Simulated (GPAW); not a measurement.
# CsPbI2Br: optical spectrum from first principles

Aim: the dielectric function of CsPbI2Br, and the optical constants that follow from it.

Calculated with GPAW 26.7.0; DFT, PBE, plane-wave PAW (GPAW data sets), scalar-relativistic, RPA, optical limit.

## (1) Set-up

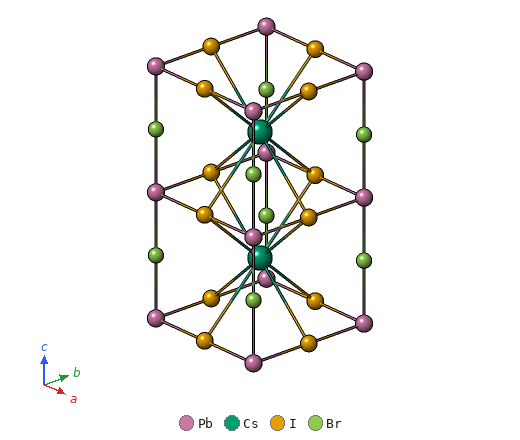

The starting structure, seen from a free direction (lead pink, caesium teal, iodine orange, bromine green). 1×1×2 cells are drawn. Some periodic images of atoms are drawn too.

As a file:

```cif
data_structure
_symmetry_space_group_name_H-M 'P 1'
_symmetry_Int_Tables_number 1
_cell_length_a 6.3753
_cell_length_b 6.3753
_cell_length_c 5.9622
_cell_angle_alpha 90.000
_cell_angle_beta 90.000
_cell_angle_gamma 90.000
_cell_volume 242.33
loop_
_atom_site_label
_atom_site_type_symbol
_atom_site_fract_x
_atom_site_fract_y
_atom_site_fract_z
_atom_site_occupancy
Pb1 Pb 0.00000 0.00000 0.00000 1
Cs2 Cs 0.50000 0.50000 0.50000 1
I3 I 0.50000 0.00000 0.00000 1
I4 I 0.00000 0.50000 0.00000 1
Br5 Br 0.00000 0.00000 0.50000 1
```

## (2) Ground state

First the ground state: is it a metal or has it a gap?

This step: DFT, PBE, plane-wave PAW (GPAW data sets), scalar-relativistic, ground state (GPAW 26.7.0).

gs.py

```python
from ase import Atoms
from ase.dft.bandgap import bandgap
from gpaw import GPAW, PW, FermiDirac

atoms = Atoms(['Pb', 'Cs', 'I', 'I', 'Br'],
              cell=[[6.375296000000, 0.000000000000, 0.000000000000],
                    [0.000000000000, 6.375296000000, 0.000000000000],
                    [0.000000000000, 0.000000000000, 5.962220000000]],
              scaled_positions=[[0.000000000000, 0.000000000000, 0.000000000000],
                                [0.500000000000, 0.500000000000, 0.500000000000],
                                [0.500000000000, 0.000000000000, 0.000000000000],
                                [0.000000000000, 0.500000000000, 0.000000000000],
                                [0.000000000000, 0.000000000000, 0.500000000000]],
              pbc=[True, True, True])
atoms.calc = GPAW(mode=PW(450), xc='PBE', kpts={'size': (4, 4, 4), 'gamma': True},
                  occupations=FermiDirac(0.05), maxiter=150, txt='gs.txt')
print('energy (eV)', atoms.get_potential_energy())
print('Fermi level (eV)', atoms.calc.get_fermi_level())
print('valence electrons', atoms.calc.get_number_of_electrons())
print('gap (eV)', bandgap(atoms.calc, output=None)[0])
print('direct gap (eV)', bandgap(atoms.calc, direct=True, output=None)[0])
atoms.calc.write('gs.gpw')
```

The run is started by

```sh
> OMP_NUM_THREADS=1 python gs.py
```

Numbers of over 12 decimals in the logs are rounded to 6 here.

The program printed:

```text
__  _  _
 | _ |_)|_||  |
 |__||  | ||/\| - 26.7.0

Versions:
  Python: 3.12.14
  ASE:    3.29.0
  Numpy:  2.5.5
  Scipy:  1.18.1
  Libxc:  7.0.0

Input parameters:
  mode=PW(ecut=450.000000),
  kpts=MonkhorstPack(size=(4, 4, 4), gamma=True),
  maxiter=150,
  occupations=Occupations(name='fermi-dirac', width=0.05, fixmagmom=False),
  xc=XC(name='PBE')

Diagonalizing LCAO Hamiltonian
Converting LCAO to pw mode
     .---------------.
    /|               |
   / |               |
  /  |               |
 *   |               |
 |   |               |
 |   |     Cs        |
 |   .---------------.
 Br /               /
 | /               /
 |/               /
 Pb------I-------*

Atoms  # Å, Bohr magnetons
|   | symbol |        x |        y |        z |    initial magnetic moments |
| 0 |     Pb | 0.000000 | 0.000000 | 0.000000 | ( 0.0000,  0.0000,  0.0000) |
| 1 |     Cs | 3.187648 | 3.187648 | 2.981110 | ( 0.0000,  0.0000,  0.0000) |
| 2 |      I | 3.187648 | 0.000000 | 0.000000 | ( 0.0000,  0.0000,  0.0000) |
| 3 |      I | 0.000000 | 3.187648 | 0.000000 | ( 0.0000,  0.0000,  0.0000) |
| 4 |     Br | 0.000000 | 0.000000 | 2.981110 | ( 0.0000,  0.0000,  0.0000) |

Unit cell  # Å
| periodic |        x |        y |        z |  lengths |    angles |
|      yes | 6.375296 | 0.000000 | 0.000000 | 6.375296 | 90.000000 |
|      yes | 0.000000 | 6.375296 | 0.000000 | 6.375296 | 90.000000 |
|      yes | 0.000000 | 0.000000 | 5.962220 | 5.962220 | 90.000000 |

Number of symmetries: 16
Symmetry operations  # r_c * U_cc + t_c -> r_c
|    | kind |            matrix            |
|  0 |  E   |  1, 0, 0,  0, 1, 0,  0, 0, 1 |
|  1 |  σ   |  1, 0, 0,  0, 1, 0,  0, 0,-1 |
|  2 |  σ   |  1, 0, 0,  0,-1, 0,  0, 0, 1 |
|  3 |  C2  |  1, 0, 0,  0,-1, 0,  0, 0,-1 |
|  4 |  σ   |  0, 1, 0,  1, 0, 0,  0, 0, 1 |
|  5 |  C2  |  0, 1, 0,  1, 0, 0,  0, 0,-1 |
|  6 |  C4  |  0, 1, 0, -1, 0, 0,  0, 0, 1 |
|  7 |  S4  |  0, 1, 0, -1, 0, 0,  0, 0,-1 |
|  8 |  C4  |  0,-1, 0,  1, 0, 0,  0, 0, 1 |
|  9 |  S4  |  0,-1, 0,  1, 0, 0,  0, 0,-1 |
| 10 |  σ   |  0,-1, 0, -1, 0, 0,  0, 0, 1 |
| 11 |  C2  |  0,-1, 0, -1, 0, 0,  0, 0,-1 |
| 12 |  σ   | -1, 0, 0,  0, 1, 0,  0, 0, 1 |
| 13 |  C2  | -1, 0, 0,  0, 1, 0,  0, 0,-1 |
| 14 |  C2  | -1, 0, 0,  0,-1, 0,  0, 0, 1 |
| 15 |  i   | -1, 0, 0,  0,-1, 0,  0, 0,-1 |

BZ-sampling:
  Number of BZ points: 64
  Number of IBZ points: 18

  Monkhorst-Pack size: [4, 4, 4]
  Monkhorst-Pack shift: [0.125, 0.125, 0.125]

K-points  # in reciprocal-cell coordinates
|     |                                coordinates |     weight |
|   0 | (  0.00000000,   0.00000000,   0.00000000) | 0.01562500 |
|   1 | (  0.00000000,   0.00000000,   0.25000000) | 0.03125000 |
|   2 | (  0.00000000,   0.00000000,   0.50000000) | 0.01562500 |
|   3 | (  0.25000000,   0.00000000,   0.00000000) | 0.06250000 |
|   4 | (  0.25000000,   0.00000000,   0.25000000) | 0.12500000 |
|   5 | (  0.25000000,   0.00000000,   0.50000000) | 0.06250000 |
|   6 | (  0.25000000,   0.25000000,   0.00000000) | 0.06250000 |
|   7 | (  0.25000000,   0.25000000,   0.25000000) | 0.12500000 |
|   8 | (  0.25000000,   0.25000000,   0.50000000) | 0.06250000 |
|   9 | (  0.50000000,   0.00000000,   0.00000000) | 0.03125000 |
| ... |                                            |            |
|  17 | (  0.50000000,   0.50000000,   0.50000000) | 0.01562500 |

Plane wave coefficients: 5296
Cutoff: 450.000000 eV

Spin-components: 1 (collinear spins)
Bands:           26
Projectors:      26
Spin-degeneracy: 2
Datatype:        complex128

Parallelization:
  kpt:    1
  domain: 1
  band:   1

Density:
  Valence electrons: 44.0
  Components: 1
  Grid points: [32 32 30]
  Charge: 0.0  # |e|

Potential:
  Grid points: [32 32 30]

species:
  Pb:
    name:    Lead
    id:
    Z:       82.0
    valence: 14
    core:    68
    charge:  0.0  # [|e|]
    compensation charges:
      type: gauss
      rc: 0.38  # [Å]
      lmax: 2
    cutoffs:
      filter: 2.36  # [Å]
      core: 2.43  # [Å]
    projectors
    | kind |    occ | energy [eV] | rcut [Å] |
    |   6s |  2.000 |     -11.969 |    1.259 |
    |   6p |  2.000 |      -3.506 |    1.275 |
    |   5d | 10.000 |     -21.211 |    1.217 |
    |    s |        |      15.243 |    1.259 |
    |    p |        |      23.705 |    1.275 |
    |    d |        |       6.001 |    1.217 |

    Using partial waves for Pb as LCAO basis

  Cs:
    name:    Caesium
    id:
    Z:       55.0
    valence: 9
    core:    46
    charge:  0.0  # [|e|]
    compensation charges:
      type: gauss
      rc: 0.33  # [Å]
      lmax: 2
    cutoffs:
      filter: 2.06  # [Å]
      core: 2.51  # [Å]
    projectors
    | kind |    occ | energy [eV] | rcut [Å] |
    |   5s |  2.000 |     -26.706 |    1.164 |
    |   6s |  1.000 |      -2.085 |    1.164 |
    |   5p |  6.000 |     -13.523 |    1.058 |
    |    p |        |      13.688 |    1.058 |
    |    d |        |       0.000 |    1.058 |

    Using partial waves for Cs as LCAO basis

  I:
    name:    Iodine
    id:
    Z:       53.0
    valence: 7
    core:    46
    charge:  0.0  # [|e|]
    compensation charges:
      type: gauss
      rc: 0.37  # [Å]
      lmax: 2
    cutoffs:
      filter: 2.06  # [Å]
      core: 2.90  # [Å]
    projectors
    | kind |    occ | energy [eV] | rcut [Å] |
    |   5s |  2.000 |     -17.382 |    1.164 |
    |   5p |  5.000 |      -7.088 |    1.164 |
    |    s |        |       9.829 |    1.164 |
    |    p |        |      20.123 |    1.164 |
    |    d |        |       0.000 |    1.164 |

    Using partial waves for I as LCAO basis

  Br:
    name:    Bromine
    id:
    Z:       35.0
    valence: 7
    core:    28
    charge:  0.0  # [|e|]
    compensation charges:
      type: gauss
      rc: 0.35  # [Å]
      lmax: 2
    cutoffs:
      filter: 1.98  # [Å]
      core: 2.38  # [Å]
    projectors
    | kind |    occ | energy [eV] | rcut [Å] |
    |   4s |  2.000 |     -20.121 |    1.111 |
    |   4p |  5.000 |      -7.861 |    1.111 |
    |    s |        |       7.091 |    1.111 |
    |    p |        |      19.351 |    1.111 |
    |    d |        |       0.000 |    1.111 |

    Using partial waves for Br as LCAO basis

Reference energy: -1237058.378912  # eV

eigensolver:
  PPCG
  Converge bands: occupied
  niter=2

density mixing:
  MSR1-Mixer
  Pratt-step length: 0.05
  Maximum mixing coefficient: 0.75
  Old densities: 10
  SVD Regularization: 0.005
  Good broyden scale: 1.0
  Trust region scale: 1.0
  Backstep threshold: 4.0
  History deletion threshold: 6.0
  Fourier metric: weight=20.0, sigma=0.015

occupation numbers:
  Fermi-Dirac:
    width: 0.0500  # eV

poisson solver:
  ecut: 3600.000000  # eV

xc functional:
  name: PBE with 2 nearest neighbor stencil

convergence criteria:
- Maximum [total energy] change in last 3 cyles: 0.0005 eV / valence electron
- Maximum integral of absolute [dens]ity change: 0.0001 electrons / valence electron
- Maximum integral of absolute [eigenst]ate change: 4e-08 eV^2 / valence electron
maximum number of iterations: 150

SCF iterations
|iter     |      energy | eigst |  dens |
|iter:   1||  -15.286465 | -0.31 |       |
|iter:   2||  -15.187745 | -2.16 | -1.29 |
|iter:   3||  -14.749523 | -1.60 | -1.33 |
|iter:   4||  -14.749791 | -3.37 | -1.90 |
|iter:   5||  -14.751347c| -4.38 | -2.30 |
|iter:   6||  -14.751499c| -5.32 | -3.04 |
|iter:   7||  -14.751513c| -6.34 | -3.60 |
|iter:   8||  -14.751514c| -7.09 | -4.14c|
|iter:   9||  -14.751514c| -7.87c| -4.96c|

Converged in 9 steps
SCF loop duration: 34.527 s (3.836 s/step)
Energy contributions relative to reference atoms: (reference = -1237058.378912)

Energy contributions:
  Kinetic:          28.836238
  Coulomb:         -29.407862
  Zero:             -0.123808
  External:          0.000000
  Xc:              -14.056082
  Entropy:          -0.000000
  Spinorbit:         0.000000
  ----------------------------
  Free energy:     -14.751514
  Extrapolated:    -14.751514

dipole moment: (-83.516571, -83.516571, -83.582208)  # |e|*Ang

Fermi level: 2.804
Eigenvalues  # (at kpt = [0.000, 0.000, 0.000])
| band index |      eig [eV] | occ [0-2] |
|          0 |       -19.257 |     2.000 |
|        ... |               |           |
|         14 |        -1.448 |     2.000 |
|         15 |        -1.448 |     2.000 |
|         16 |         0.512 |     2.000 |
|         17 |         0.512 |     2.000 |
|         18 |         0.767 |     2.000 |
|         19 |         0.782 |     2.000 |
|         20 |         0.806 |     2.000 |
|         21 |         0.806 |     2.000 |
|         22 |         5.237 |     0.000 |
|         23 |         6.120 |     0.000 |
|         24 |         7.632 |     0.000 |
|         25 |         7.632 |     0.000 |

Gap: 1.410 eV
Transition (v -> c):
  (s=0, k=17, n=21, [0.50, 0.50, 0.50]) -> (s=0, k=17, n=22, [0.50, 0.50, 0.50])
No difference between direct/indirect transitions

--- standard output ---
energy (eV) -14.751514
Fermi level (eV) 2.803740
valence electrons 44.0
gap (eV) 1.410480
direct gap (eV) 1.410480
```

Elapsed: 41 s, on 1 thread of AMD EPYC 7R43, shared host; peak memory 0.25 GiB.

Read-outs, printed or worked out from the files:

| Item | Value |
| --- | --- |
| energy | -14.75 eV |
| Fermi energy | 2.804 eV |
| gap on the k-mesh | 1.410 eV |
| direct gap on the mesh | 1.410 eV |
| electrons | 44 |

There is a gap, 1.41 eV on this mesh (points off the mesh can give less), so no carriers' term is needed.

## (3) Bands for the response

At the fixed density, many empty bands are solved on the mesh of the response, since the spectrum sums over them.

This step: DFT, PBE, plane-wave PAW (GPAW data sets), scalar-relativistic, bands at fixed density (GPAW 26.7.0).

nscf.py

```python
from ase.dft.bandgap import bandgap
from gpaw import GPAW, FermiDirac

calc = GPAW('gs.gpw').fixed_density(kpts={'size': (4, 4, 6), 'gamma': True}, nbands=104, convergence={'bands': 98},
                                    occupations=FermiDirac(0.001), txt='nscf.txt')
print('gap (eV)', bandgap(calc, output=None)[0])
print('direct gap (eV)', bandgap(calc, direct=True, output=None)[0])
print('top band over the Fermi level (eV)', min(calc.get_eigenvalues(kpt=k)[97] for k in range(len(calc.get_ibz_k_points()))) - calc.get_fermi_level())
calc.write('full.gpw', mode='all')
```

The run is started by

```sh
> OMP_NUM_THREADS=1 python nscf.py
```

The program printed:

```text
Diagonalizing LCAO Hamiltonian
Converting LCAO to pw mode
convergence criteria:
- Maximum integral of absolute [eigenst]ate change: 4e-08 eV^2 / valence electron
maximum number of iterations: 150

SCF iterations
|iter     |      energy | eigst |  dens |
|iter:   1||             | +3.67 |       |
|iter:   2||             | +2.44 |       |
|iter:   3||             | +1.57 |       |
|iter:   4||             | +0.71 |       |
|iter:   5||             | +0.07 |       |
|iter:   6||             | -0.37 |       |
|iter:   7||             | -0.72 |       |
|iter:   8||             | -1.02 |       |
|iter:   9||             | -1.30 |       |
|iter:  10||             | -1.57 |       |
|iter:  11||             | -1.84 |       |
|iter:  12||             | -2.11 |       |
|iter:  13||             | -2.37 |       |
|iter:  14||             | -2.61 |       |
|iter:  15||             | -2.83 |       |
|iter:  16||             | -3.04 |       |
[...]
|iter:  32||             | -6.35 |       |
|iter:  33||             | -6.51 |       |
|iter:  34||             | -6.68 |       |
|iter:  35||             | -6.87 |       |
|iter:  36||             | -7.00 |       |
|iter:  37||             | -7.15 |       |
|iter:  38||             | -7.29 |       |
|iter:  39||             | -7.40 |       |
|iter:  40||             | -7.55c|       |
SCF steps: 40
  __  _  _
 | _ |_)|_||  |
 |__||  | ||/\| - 26.7.0

Versions:
  Python: 3.12.14
  ASE:    3.29.0
  Numpy:  2.5.5
  Scipy:  1.18.1
  Libxc:  7.0.0

Input parameters:
  mode=PW(ecut=450.000000),
  convergence={'bands': 98},
  gpts=array([32, 32, 30]),
  kpts=MonkhorstPack(size=(4, 4, 6), gamma=True),
  maxiter=150,
  nbands=104,
  occupations=Occupations(name='fermi-dirac', width=0.001, fixmagmom=False),
  parallel={},
  xc=XC(name='PBE')

--- standard output ---
gap (eV) 1.410480
direct gap (eV) 1.410480
top band over the Fermi level (eV) 22.997790
```

The job ended after 12 min (1 thread; peak memory 0.47 GiB).

(Continued in part 2 of 2.)

[Machine, clock and banner lines and Python warnings are left out of the logs.]

[Logs are printed without paths, hosts, clocks, repeated set-up lines and the standing remarks that a program may print on its own settings, such as how far it seeks lower states.]

[Hosts, paths, dates, database ids (printed as entryN), source tags and the programs' standing remarks are cut or masked in the printed files.]
